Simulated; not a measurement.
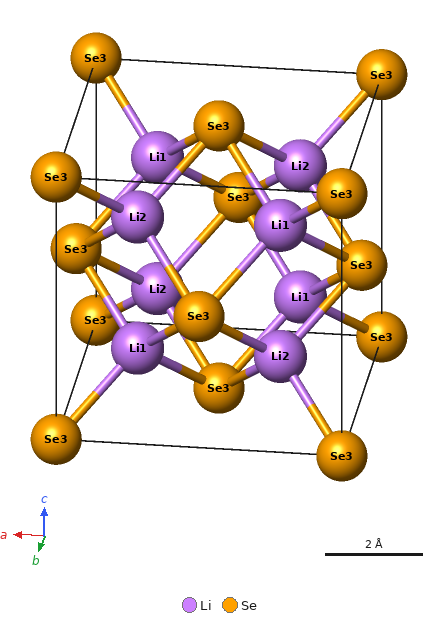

*The structure (ball-and-stick view of the cell 4 times as large as that of the calculation, set on its symmetry axes, seen at an oblique angle; atoms are numbered from 1 in the order of the input). An atom can appear more than once, as a periodic image.*

Near neighbours in the periodic cell (some may lie outside the picture): Li has 4 Se at 2.60 Å; Se has 8 Li at 2.60 Å.

## Single-point calculation, with input and output: Li$_{2}$Se

System: Li$_{2}$Se (3 atoms in the cell).
Method: DFT, PBE, plane waves, PAW, no spin polarisation.

The structure derives from an entry of the Crystallography Open Database. Figures and captions count atoms from 1; the log counts them from 0 in places.

**Input file**
```yaml
crystal:
  lattice:
    - [0.0, 3.0024997683, 3.0024997683]
    - [3.0024997683, 0.0, 3.0024997683]
    - [3.0024997683, 3.0024997683, 0.0]
  atoms:
    - { symbol: Li, position: [0.25, 0.25, 0.25] }
    - { symbol: Li, position: [0.75, 0.75, 0.75] }
    - { symbol: Se, position: [0.0, 0.0, 0.0] }
basis:
  ecutwfc: 420
  ecutrho_ratio: 4
kpoints:
  mp_grid: { grid: [3, 3, 3] }
hamiltonian:
  xc: pbe
scf:
  occupations: { method: gaussian, width: 0.05 }
output:
  forces: true
  stress: true
```

Machine: 4 threads of Arm Neoverse V1, 24 GiB of memory available, shared host.

Launch command:
```bash
dft run input.yaml --threads 4 --pin off --max-ram 9216MiB --backend cpu --events-out ev --progress --plain --runs-dir out
```

**Log**
```
Engine: dft, aarch64-unknown-linux-gnu
Pseudopotentials: kind: paw
Pseudopotential: Li, paw, valence charge 3, recommended cutoff 420 eV (normal), Li.paw
Pseudopotential: Se, paw, valence charge 16, recommended cutoff 420 eV (normal), Se.paw
Functional definition: PBE
  parameter kappa = 0.804
  parameter beta = 0.06672455060314922
  exchange = pbe_x(kappa = kappa, mu = beta*pi^2/3)
  correlation = pbe_c(beta = beta)
Crystal: 3 atoms, lattice volume = 54.135 Å³
Basis set: ecut = 420 eV, 1067 PW (Γ), exchange–correlation on 60×60×60 points (8 copies of the dense FFT grid, shifted against one another)
Bands: 15, of which v1, the nominal top of the filled ones, is band 11 counted from 1 (10 counted from 0)
Symmetry: 48 space group operations
Space group: Fm-3m (ITA 225), of the structure as read, at distance tolerance 3.8e-5 Å
k-points: 4 of 27
Non-local potential: Li, projectors of the file, l = 0: 3, l = 1: 2, l = 2: 1
Non-local potential: Se, projectors of the file, l = 0: 2, l = 1: 2, l = 2: 3, l = 3: 1
PAW form: soft (Blöchl's): semilocal exchange-correlation on the pseudo side does not see the compensation charge
PAW one-centre angular grid: Li, 110 points (default); XC on 64 Gauss nodes
PAW one-centre angular grid: Se, 590 points (default); XC on 64 Gauss nodes
Initial density: superposition of atomic densities (neutral atoms: chi_scale 0, normalization atom), corrected by the library's trained network
Initial wavefunctions: pseudopotential atomic-orbital guess
Functional: x = pbe(κ = 0.804, μ = 0.2195149727645171), c = pbe(β = 0.06672455060314922)
SCF iter   1: F=—  HF=-5882.193433 eV  |F-HF|=—  |Δ(HF+E_count)|=         —  Δρ=1.54e-3  dr2=2.58e-3  ethr=1.77e-3  ⟨swp⟩=4.5  Hψ=266  notcnv=0
preconditioner: auto → none  [insulator: Δε(μ)=3.386 eV  Ē_g=10.493 eV  σ=0.050 eV  W_gap=1.00  n_scr=14 (ndim 8)  ℏωp=14.3 eV  f_vac=0.048  D(μ)=0.00/eV (n_scr^D=0)  ε∞_Penn≈2.9]
SCF iter   2: F=—  HF=-5882.192800 eV  |F-HF|=—  |Δ(HF+E_count)|=   6.34e-4  Δρ=5.85e-4  dr2=1.80e-4  ethr=1.17e-5  ⟨swp⟩=2.5  Hψ=145  notcnv=0
SCF iter   3: F=—  HF=-5882.192696 eV  |F-HF|=—  |Δ(HF+E_count)|=   1.03e-4  Δρ=2.17e-4  dr2=1.68e-5  ethr=8.20e-7  ⟨swp⟩=2.0  Hψ=104  notcnv=0
SCF iter   4: F=—  HF=-5882.192706 eV  |F-HF|=—  |Δ(HF+E_count)|=   9.91e-6  Δρ=4.31e-5  dr2=2.01e-6  ethr=7.64e-8  ⟨swp⟩=2.0  Hψ=104  notcnv=0
iter 5 did not close the SCF: its close was put off for the readings that it lacked (scf_convergence_deferred on its scf_iter line)
SCF iter   5: F=-5882.192706 eV  HF=-5882.192706 eV  |F-HF|=8.92e-9  |Δ(HF+E_count)|=   4.59e-8  Δρ=3.09e-6  dr2=3.68e-9  ethr=9.16e-9  ⟨swp⟩=3.0  Hψ=96  notcnv=0
SCF iter   6: F=-5882.192706 eV  HF=-5882.192706 eV  |F-HF|=1.46e-11  |Δ(HF+E_count)|=   1.02e-8  Δρ=3.94e-7  dr2=1.08e-10  ethr=1.67e-11  ⟨swp⟩=2.0  Hψ=166  notcnv=0
SCF 1 converged in 6 iterations: F = -5882.192706 eV  dr2 = 1.08e-10
  greatest PAW one-centre occupation: 1.000 electrons in one spin orbital (limit 2), on the Se atom at site 2 (counted from 0), in its partial waves of l = 2
SCF converged after 6 iterations
Free energy (F): -5882.192706 eV
Harris-Foulkes:  -5882.192706 eV  (|F-HF|=1.46e-11)
Internal energy: -5882.192706 eV  (E = F + TS)
E sigma→0 (E₀):  -5882.192706 eV
Fermi energy:    5.128656 eV
--- Per-component energies (eV) ---
  E_band       = -589.064481
  E_kinetic    = 164.524191
  E_local      = -3021.376818  (includes V_loc(G=0)·N_el)
  E_nonlocal   = -662.951063
  E_hartree    = 1432.125532
  E_xc         = -127.226164
  E_vxc        = -127.907927  (∫ρ·V_xc dr)
  E_paw        = -1952.951745  (= ΣΔE_a)
  E_vpaw       = 194.397050  (= ΣTr[D̂ρ^β])
  E_aug_tail   = -0.000435  (compensation charges beyond the density's cutoff)
  E_ewald      = -1714.336204
  E_smearing   = -0.000000  (= −TS)
  E_closure    = -0.000000  (closes the sum)
  Σ components = -5882.192706   (vs F -5882.192706, Δ=0.00e0)
--- Forces (eV/Å), atoms counted from 1 ---
  atom   1  Li    -0.00000000    -0.00000000     0.00000000
  atom   2  Li     0.00000000    -0.00000000    -0.00000000
  atom   3  Se    -0.00000000     0.00000000    -0.00000000
  max |Σ_I F_I| component: 1.85e-17 eV/Å
--- Stress (GPa, compression-positive) ---
        0.352030      -0.000000       0.000000
        0.000000       0.352030      -0.000000
       -0.000000      -0.000000       0.352030
  P = ⅓ Tr σ = 0.3520 GPa (3.520 kbar)
```

**Results in brief**

```tsv
quantity	value
outcome	converged
space group (tolerance 0.01 Å)	Fm-3m (225)
electrons treated	22
free energy	−5882.1927 eV
Fermi energy	5.129 eV
pressure	0.35 GPa
largest force (length of the vector)	under 0.001 eV/Å
peak memory	0.28 GiB
```

**Notes**

Settings chosen away from the usual ones: kpoints.mp_grid.grid = [3, 3, 3], magnetization = null. These settings are looser than, or depart from, a standard set-up, so the numbers are not reference values for this system.

Cost: the run behind this (3 atoms in its input) took 0.31 s of wall time on 4 threads of Arm Neoverse V1. The machine was shared with other jobs. The program was a development build.
